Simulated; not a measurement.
# Run report: C2H7P, molecular dynamics

C2H7P, computed with RKS PBE/6-31G*.

The geometry comes from this level: PBE0-D4/def2-TZVP. Figures and captions count atoms from 1; the log counts them from 0 in places.

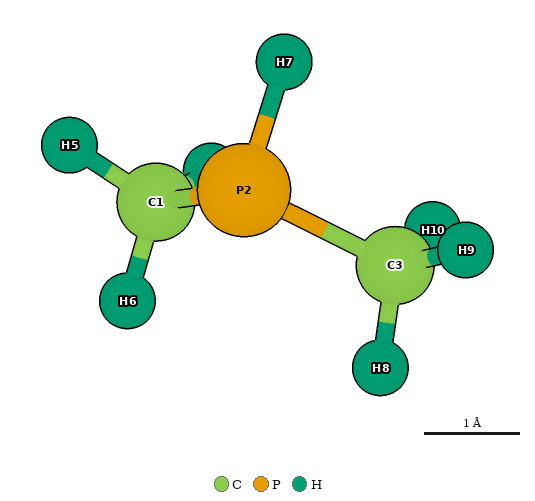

Figure 1. The input geometry (ball-and-stick view, seen at a tilt; atoms are numbered from 1 in the order of the input). Bond lengths as drawn: C–H 1.09 Å, C–P 1.84 Å and H–P 1.42 Å.

**Input**
```yaml
crystal:
  periodic: [false, false, false]
  atoms:
    - {symbol: C, position_ang: [-0.939656, 0.562791, -0.911871]}
    - {symbol: P, position_ang: [0.642843, 0.851782, -0.011073]}
    - {symbol: C, position_ang: [0.649685, -0.610389, 1.111989]}
    - {symbol: H, position_ang: [-1.044383, -0.461530, -1.275090]}
    - {symbol: H, position_ang: [-1.004829, 1.249696, -1.757865]}
    - {symbol: H, position_ang: [-1.772500, 0.785693, -0.241162]}
    - {symbol: H, position_ang: [1.509418, 0.315464, -1.002477]}
    - {symbol: H, position_ang: [-0.092613, -0.454283, 1.897984]}
    - {symbol: H, position_ang: [1.626402, -0.692572, 1.592679]}
    - {symbol: H, position_ang: [0.425631, -1.546651, 0.596875]}
basis:
  gaussian: {orbitals: "6-31G*"}
hamiltonian: {xc: {name: PBE}}
md: {timestep: 2 fs, n_steps: 30, ensemble: nvt_langevin, temperature: 500, initial_velocities: maxwell_boltzmann, friction: 0.01, seed: 812}
```

Command:
```bash
dft run in.yaml --threads 4 --pin off --events-out ev --progress --plain --max-ram 10444MiB
```

**The program's output**
```
Functional definition: PBE
  name "PBE"
  cite "Perdew, Burke & Ernzerhof, Phys. Rev. Lett. 77, 3865 (1996) doi:10.1103/PhysRevLett.77.3865"
  parent pbe
  parameter kappa = 0.804
  parameter beta = 0.06672455060314922
  exchange = pbe_x(kappa = kappa, mu = beta*pi^2/3)
  correlation = pbe_c(beta = beta)
860 factors; their error is unknown
mean field evaluation 1: about -11459.9418 eV, gradient 6.1e1 eV
mean field evaluation 2: about -11447.9781 eV, gradient 8.6e1 eV
mean field evaluation 4: about -11468.7726 eV, gradient 2.5e0 eV
mean field evaluation 8: about -11468.7450 eV, gradient 5.4e-2 eV
mean field evaluation 16: about -11468.7450 eV, gradient 1.7e-5 eV
mean field -11468.74499894 eV, -421.4686049166 hartree, gradient 1.7e-5 eV, S^2 0.000000; 0 other end points of the search recorded, 0 dependent functions left out
the calculation of the forces begins
reference -11468.74502278 eV, -421.4686057926 hartree; 17, 17 occupied and 46, 46 virtual orbitals, 860 factors
md step     0: t =     0.00 fs  T =   450.0 K  F+E_penalty+E_count = -11468.74499894 eV  E_kin = 0.581670 eV  (25 SCF iters)
these checks for a lower state are left out or cut short: starts, cluster_reference, orbital_swaps, neighbouring_geometries, increment
860 factors; their error is unknown
mean field -11468.55019964 eV, -421.4614461744 hartree, gradient 1.0e-5 eV, S^2 0.000000; 0 other end points of the search recorded, 0 dependent functions left out
the calculation of the forces begins
reference -11468.55022373 eV, -421.4614470595 hartree; 17, 17 occupied and 46, 46 virtual orbitals, 860 factors
md step     1: t =     2.00 fs  T =   328.4 K  F+E_penalty+E_count = -11468.55019964 eV  E_kin = 0.424535 eV  (27 SCF iters)
[... from here on the SCF iterations and repeated set-up lines of each step are left out, up to the last step ...]
md step     2: t =     4.00 fs  T =   155.3 K  F+E_penalty+E_count = -11468.30170686 eV  E_kin = 0.200799 eV  (27 SCF iters)
md step     3: t =     6.00 fs  T =   230.0 K  F+E_penalty+E_count = -11468.40397317 eV  E_kin = 0.297351 eV  (28 SCF iters)
md step     4: t =     8.00 fs  T =   257.3 K  F+E_penalty+E_count = -11468.44293912 eV  E_kin = 0.332611 eV  (27 SCF iters)
md step     5: t =    10.00 fs  T =   307.0 K  F+E_penalty+E_count = -11468.49009513 eV  E_kin = 0.396804 eV  (27 SCF iters)
md step     6: t =    12.00 fs  T =   322.9 K  F+E_penalty+E_count = -11468.49697373 eV  E_kin = 0.417423 eV  (27 SCF iters)
md step     7: t =    14.00 fs  T =   256.2 K  F+E_penalty+E_count = -11468.38215935 eV  E_kin = 0.331213 eV  (28 SCF iters)
md step     8: t =    16.00 fs  T =   282.5 K  F+E_penalty+E_count = -11468.39190901 eV  E_kin = 0.365222 eV  (27 SCF iters)
md step     9: t =    18.00 fs  T =   259.8 K  F+E_penalty+E_count = -11468.38085013 eV  E_kin = 0.335828 eV  (27 SCF iters)
md step    10: t =    20.00 fs  T =   223.8 K  F+E_penalty+E_count = -11468.23598089 eV  E_kin = 0.289236 eV  (28 SCF iters)
md step    11: t =    22.00 fs  T =   435.0 K  F+E_penalty+E_count = -11468.51566827 eV  E_kin = 0.562320 eV  (27 SCF iters)
md step    12: t =    24.00 fs  T =   341.2 K  F+E_penalty+E_count = -11468.39674616 eV  E_kin = 0.440999 eV  (27 SCF iters)
md step    13: t =    26.00 fs  T =   275.9 K  F+E_penalty+E_count = -11468.32060495 eV  E_kin = 0.356597 eV  (27 SCF iters)
md step    14: t =    28.00 fs  T =   355.3 K  F+E_penalty+E_count = -11468.49607439 eV  E_kin = 0.459305 eV  (28 SCF iters)
md step    15: t =    30.00 fs  T =   274.4 K  F+E_penalty+E_count = -11468.34945371 eV  E_kin = 0.354633 eV  (27 SCF iters)
md step    16: t =    32.00 fs  T =   273.9 K  F+E_penalty+E_count = -11468.37511971 eV  E_kin = 0.354082 eV  (27 SCF iters)
md step    17: t =    34.00 fs  T =   277.4 K  F+E_penalty+E_count = -11468.31992257 eV  E_kin = 0.358513 eV  (28 SCF iters)
md step    18: t =    36.00 fs  T =   327.5 K  F+E_penalty+E_count = -11468.38420521 eV  E_kin = 0.423280 eV  (26 SCF iters)
md step    19: t =    38.00 fs  T =   409.3 K  F+E_penalty+E_count = -11468.52302446 eV  E_kin = 0.529079 eV  (27 SCF iters)
md step    20: t =    40.00 fs  T =   330.5 K  F+E_penalty+E_count = -11468.32971051 eV  E_kin = 0.427267 eV  (27 SCF iters)
md step    21: t =    42.00 fs  T =   371.7 K  F+E_penalty+E_count = -11468.32941314 eV  E_kin = 0.480515 eV  (27 SCF iters)
md step    22: t =    44.00 fs  T =   344.0 K  F+E_penalty+E_count = -11468.29479080 eV  E_kin = 0.444661 eV  (27 SCF iters)
md step    23: t =    46.00 fs  T =   264.6 K  F+E_penalty+E_count = -11468.16712436 eV  E_kin = 0.342057 eV  (27 SCF iters)
md step    24: t =    48.00 fs  T =   401.4 K  F+E_penalty+E_count = -11468.29712450 eV  E_kin = 0.518861 eV  (27 SCF iters)
md step    25: t =    50.00 fs  T =   566.4 K  F+E_penalty+E_count = -11468.40835561 eV  E_kin = 0.732073 eV  (27 SCF iters)
md step    26: t =    52.00 fs  T =   599.6 K  F+E_penalty+E_count = -11468.40303200 eV  E_kin = 0.775025 eV  (27 SCF iters)
md step    27: t =    54.00 fs  T =   482.8 K  F+E_penalty+E_count = -11468.22832675 eV  E_kin = 0.624033 eV  (27 SCF iters)
md step    28: t =    56.00 fs  T =   332.7 K  F+E_penalty+E_count = -11468.06910500 eV  E_kin = 0.430006 eV  (27 SCF iters)
md step    29: t =    58.00 fs  T =   463.6 K  F+E_penalty+E_count = -11468.22140098 eV  E_kin = 0.599268 eV  (27 SCF iters)
these checks for a lower state are left out or cut short: starts, cluster_reference, orbital_swaps, neighbouring_geometries, increment
860 factors; their error is unknown
mean field -11468.29503909 eV, -421.4520691968 hartree, gradient 1.1e-5 eV, S^2 0.000000; 0 other end points of the search recorded, 0 dependent functions left out
the calculation of the forces begins
reference -11468.29506318 eV, -421.4520700823 hartree; 17, 17 occupied and 46, 46 virtual orbitals, 860 factors
860 factors; their error is unknown
mean field evaluation 256: about -11468.2949 eV, gradient 2.4e-1 eV
mean field -11468.29503909 eV, -421.4520691968 hartree, gradient 1.3e-5 eV, S^2 0.000000; 1 other end points of the search recorded, 0 dependent functions left out
the calculation of the forces begins
reference -11468.29506318 eV, -421.4520700823 hartree; 17, 17 occupied and 46, 46 virtual orbitals, 860 factors
md step    30: t =    60.00 fs  T =   528.4 K  F+E_penalty+E_count = -11468.29503909 eV  E_kin = 0.683070 eV  (26 SCF iters)
```

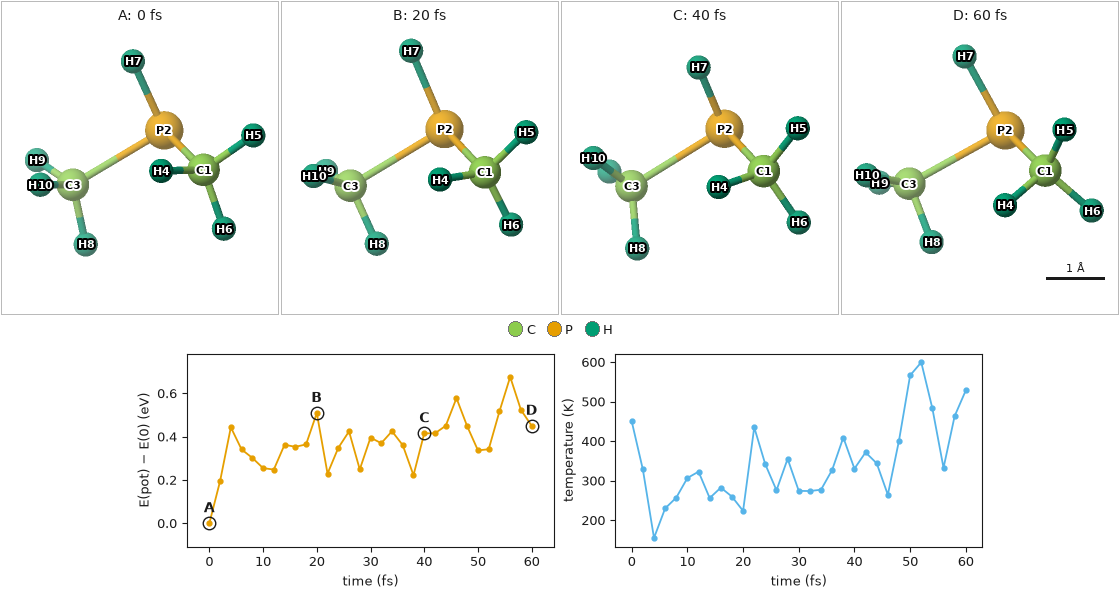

Figure 2. Frames of the molecular dynamics (ball-and-stick, seen at an oblique angle) above the curves, on which the letters mark them. The trajectory kept here has 31 frames over 60 fs. The temperature starts at 450 K, ranges from 155 to 600 K and averages 391 K over the second half. The potential energy ends 0.450 eV above its first value. After an unweighted best fit of the last frame on the first, the root-mean-square displacement is 0.40 Å.

```
Total energy: -11468.29506318 eV, -421.4520700823 hartree
Atom 0 at    -0.889603     0.458248    -1.027911 Å, force    -0.591219    -0.855817     0.340212 eV/Å
Atom 1 at     0.642656     0.926080    -0.132084 Å, force     2.458000    -0.604350     0.380515 eV/Å
Atom 2 at     0.668209    -0.355850     1.275669 Å, force    -1.198901     1.105863     0.220473 eV/Å
Atom 3 at    -1.335006    -0.490867    -0.722120 Å, force     0.027884    -0.497663     0.508745 eV/Å
Atom 4 at    -0.799660     0.303874    -2.088991 Å, force     0.338738     0.481364    -0.983948 eV/Å
Atom 5 at    -1.653924     1.205873    -0.804007 Å, force    -0.114837     0.407410    -0.187988 eV/Å
Atom 6 at     1.777387     0.216778    -0.837931 Å, force    -1.159512     0.629050    -0.031085 eV/Å
Atom 7 at    -0.385059    -0.249808     1.580236 Å, force    -0.028209    -0.065211     0.792893 eV/Å
Atom 8 at     1.335619    -0.156306     2.133860 Å, force    -0.103783     0.389153    -0.266622 eV/Å
Atom 9 at     0.752610    -1.396198     1.036495 Å, force     0.371838    -0.989798    -0.773193 eV/Å
Dipole moment:    -0.216062    -0.285847    -0.045013 e Å
```

**Trajectory as extended XYZ (Å, eV, eV/Å), 10 of the 31 frames kept, from step=0 to step=30**
```
10
Properties=species:S:1:pos:R:3:forces:R:3 step=0 time_fs=0.0 energy=-11468.74500 temperature=450.0
C    -0.9397    0.5628   -0.9119   -0.0492  -0.0338  -0.0512
P     0.6428    0.8518   -0.0111    0.2566   0.6998   0.2042
C     0.6497   -0.6104    1.1120    0.0073  -0.0755   0.0207
H    -1.0444   -0.4615   -1.2751   -0.0863  -0.3509  -0.1474
H    -1.0048    1.2497   -1.7579   -0.0512   0.2177  -0.2896
H    -1.7725    0.7857   -0.2412   -0.2941   0.0694   0.1959
H     1.5094    0.3155   -1.0025    0.2116  -0.1405  -0.2477
H    -0.0926   -0.4543    1.8980   -0.2335   0.0247   0.2731
H     1.6264   -0.6926    1.5927    0.3156  -0.0530   0.1774
H     0.4256   -1.5467    0.5969   -0.0768  -0.3579  -0.1354
10
Properties=species:S:1:pos:R:3:forces:R:3 step=3 time_fs=6.0 energy=-11468.40397 temperature=230.0
C    -0.9358    0.5388   -0.8943   -1.6127  -0.3617  -0.4400
P     0.6472    0.8651   -0.0100    0.8720   0.5911  -1.0256
C     0.6495   -0.5796    1.0987    0.5199  -1.8347   1.7910
H    -1.1523   -0.5155   -1.2517    0.3774   0.7117   0.4287
H    -1.0658    1.1937   -1.7689    0.4347   0.0811  -0.2482
H    -1.8128    0.8697   -0.2734    0.5712  -0.4102   0.0748
H     1.5934    0.4380   -1.1416   -0.8872   0.0564   1.2404
H    -0.0938   -0.5486    1.9461   -0.1948   0.3563  -1.0134
H     1.5451   -0.7390    1.7451    0.3524   0.6752  -0.5817
H     0.5730   -1.5724    0.6165   -0.4328   0.1348  -0.2261
10
Properties=species:S:1:pos:R:3:forces:R:3 step=7 time_fs=14.0 energy=-11468.38216 temperature=256.2
C    -0.9647    0.5409   -0.9035    0.0377  -1.4444  -0.8447
P     0.6572    0.8908   -0.0131   -0.5709   0.3009   0.6466
C     0.6805   -0.5913    1.1368   -0.2919  -0.6444  -1.3979
H    -1.2045   -0.6123   -1.1764    0.7087   2.3358   0.3828
H    -0.8820    1.1793   -1.8525   -0.7775  -0.7359   1.0575
H    -1.7592    0.8545   -0.1762    0.2364   0.1447  -0.8141
H     1.6046    0.5417   -0.9975    0.2495  -0.5038  -0.4473
H    -0.2656   -0.4590    1.6941    0.3669  -0.2085   0.3956
H     1.5842   -0.5640    1.7559   -0.1194  -0.1267   0.3409
H     0.6095   -1.5725    0.5566    0.1604   0.8823   0.6806
10
Properties=species:S:1:pos:R:3:forces:R:3 step=10 time_fs=20.0 energy=-11468.23598 temperature=223.8
C    -0.9847    0.5326   -0.9261    2.4445   2.5547   1.3487
P     0.6635    0.9024   -0.0184    1.0282  -0.2830  -0.7546
C     0.6870   -0.5934    1.1527   -0.2757   1.7291  -0.5796
H    -1.0337   -0.4679   -1.0694   -0.6717  -3.6242  -0.6434
H    -0.9477    1.0725   -1.8383   -0.2956   0.7055  -1.2545
H    -1.7093    0.9321   -0.2490   -1.0432   0.2296   0.4345
H     1.7464    0.4352   -1.0015   -1.2703   0.2847   0.6730
H    -0.2895   -0.4003    1.6261    0.1629  -0.5428   0.6076
H     1.5366   -0.4024    1.8290   -0.2310  -0.5160   0.1536
H     0.6914   -1.5406    0.6246    0.1518  -0.5376   0.0148
10
Properties=species:S:1:pos:R:3:forces:R:3 step=13 time_fs=26.0 energy=-11468.32061 temperature=275.9
C    -0.9517    0.5399   -0.9354   -0.6459  -1.2732  -0.4283
P     0.6842    0.9093   -0.0335   -1.7994   1.0755   1.5147
C     0.6887   -0.5449    1.1502   -0.5663  -0.3194   0.5531
H    -1.0301   -0.6423   -1.0061   -0.3081   2.1733  -0.0735
H    -1.1379    1.0183   -1.9585    0.7822  -0.6105   0.9471
H    -1.8020    0.9737   -0.3242    0.7152  -0.6803  -0.1612
H     1.5720    0.4113   -0.8992    1.5003  -0.9709  -1.8548
H    -0.2741   -0.4778    1.7010    0.0037  -0.1730  -0.2201
H     1.4159   -0.3957    1.9611    0.4025   0.0853  -0.1551
H     0.7980   -1.5960    0.7705   -0.0841   0.6931  -0.1218
10
Properties=species:S:1:pos:R:3:forces:R:3 step=17 time_fs=34.0 energy=-11468.31992 temperature=277.4
C    -0.9202    0.5398   -0.9509   -1.5837  -2.2011  -0.4928
P     0.6873    0.9294   -0.0508    0.5368  -0.8316  -1.7501
C     0.6748   -0.4757    1.1763    1.0425  -1.6524   0.2342
H    -1.1732   -0.6059   -0.9596    0.7807   1.4427   0.0557
H    -1.0776    0.8133   -2.0392    0.6389   0.3038   0.9757
H    -1.7933    0.9183   -0.3828    0.2275   0.4244  -0.0612
H     1.5426    0.2305   -1.1384   -0.6977   0.7737   1.2641
H    -0.2697   -0.6379    1.6940   -0.5697   0.4787   0.1685
H     1.4453   -0.3286    1.9610   -0.1695   0.3567  -0.0852
H     0.9240   -1.5166    0.8012   -0.2059   0.9051  -0.3089
10
Properties=species:S:1:pos:R:3:forces:R:3 step=20 time_fs=40.0 energy=-11468.32971 temperature=330.5
C    -0.9321    0.4983   -0.9517    0.3657   2.3093   1.2498
P     0.6901    0.9344   -0.0712   -1.9091   0.9868   1.0825
C     0.6557   -0.4496    1.2201    0.9630   0.7789  -0.3533
H    -1.1053   -0.5255   -0.9044   -0.4768  -2.3818   0.1659
H    -0.8557    0.7771   -1.9831   -0.1123   0.5162  -0.9761
H    -1.7455    1.0487   -0.4411   -0.0466  -0.1430  -0.3346
H     1.3606    0.2850   -1.0462    1.5263  -1.1090  -1.2462
H    -0.3268   -0.6225    1.7000    0.3826   0.3250   0.0829
H     1.4981   -0.1619    1.8873   -0.6698  -0.3719   0.4337
H     0.9794   -1.3323    0.6897   -0.0232  -0.9104  -0.1046
10
Properties=species:S:1:pos:R:3:forces:R:3 step=23 time_fs=46.0 energy=-11468.16712 temperature=264.6
C    -0.9378    0.4630   -0.9517    1.0313   0.7298  -0.7012
P     0.6812    0.9481   -0.0934    0.1875  -1.0142  -0.5015
C     0.6497   -0.4223    1.2422    0.9175  -0.0028  -1.4325
H    -1.1126   -0.6703   -0.8360   -0.3709   1.7020  -0.3369
H    -0.6518    0.7979   -2.0032   -0.8128  -0.8417   0.6181
H    -1.6848    1.2333   -0.6139   -0.0869  -1.2373  -0.0332
H     1.5059    0.1340   -1.0901   -0.4918   0.8003   0.9913
H    -0.3193   -0.5530    1.7355   -0.1892  -0.0300  -0.1639
H     1.4010   -0.1499    1.9873    0.2583  -0.3252   0.2584
H     0.9734   -1.2965    0.6010   -0.4430   0.2192   1.3014
10
Properties=species:S:1:pos:R:3:forces:R:3 step=27 time_fs=54.0 energy=-11468.22833 temperature=482.8
C    -0.8891    0.4659   -0.9695   -1.3168  -1.3097  -1.9329
P     0.6611    0.9449   -0.1316   -0.1170   0.4078   2.2232
C     0.6688   -0.3674    1.2466   -0.6019  -1.4970   0.9994
H    -1.4083   -0.5302   -0.8284    1.1489   0.1647   0.1562
H    -0.7177    0.5361   -2.0862   -0.1188   0.0371   0.7162
H    -1.7529    1.1070   -0.7787    0.1848   0.9085   0.3000
H     1.6190    0.2283   -0.8049    0.7392  -0.6303  -1.2897
H    -0.3710   -0.4160    1.6755    0.5148   0.0842  -0.2655
H     1.3226   -0.3103    2.1579   -0.0570   0.8549  -0.6913
H     0.8958   -1.4285    0.9009   -0.3762   0.9798  -0.2156
10
Properties=species:S:1:pos:R:3:forces:R:3 step=30 time_fs=60.0 energy=-11468.29504 temperature=528.4
C    -0.8896    0.4582   -1.0279   -0.5912  -0.8558   0.3402
P     0.6427    0.9261   -0.1321    2.4580  -0.6044   0.3805
C     0.6682   -0.3558    1.2757   -1.1989   1.1059   0.2205
H    -1.3350   -0.4909   -0.7221    0.0279  -0.4977   0.5087
H    -0.7997    0.3039   -2.0890    0.3387   0.4814  -0.9839
H    -1.6539    1.2059   -0.8040   -0.1148   0.4074  -0.1880
H     1.7774    0.2168   -0.8379   -1.1595   0.6290  -0.0311
H    -0.3851   -0.2498    1.5802   -0.0282  -0.0652   0.7929
H     1.3356   -0.1563    2.1339   -0.1038   0.3892  -0.2666
H     0.7526   -1.3962    1.0365    0.3718  -0.9898  -0.7732
```

**Key numbers**

- outcome: finished
- mean temperature over the second half: 391 K
- trajectory: 30 steps, 60 fs
- ensemble: nvt_langevin
- temperature in the input: 500 K
- time step: 2 fs
- potential energy (last step): −11468.2951 eV
- SCF solution under orbital rotations (last step): stable
- largest force (length of the vector) (last step): 2.560 eV/Å
- dipole moment (last step): 1.73 D
- hardware: 4 threads of Arm Neoverse V1, 23 GiB of memory available, shared host
- wall time: 16 s (CPU time 55 s)
- peak memory: 0.12 GiB

**Remarks**

So short a trajectory is not equilibrated. The logged temperature at the start can lie below the typed one, since it is counted over all degrees of freedom.
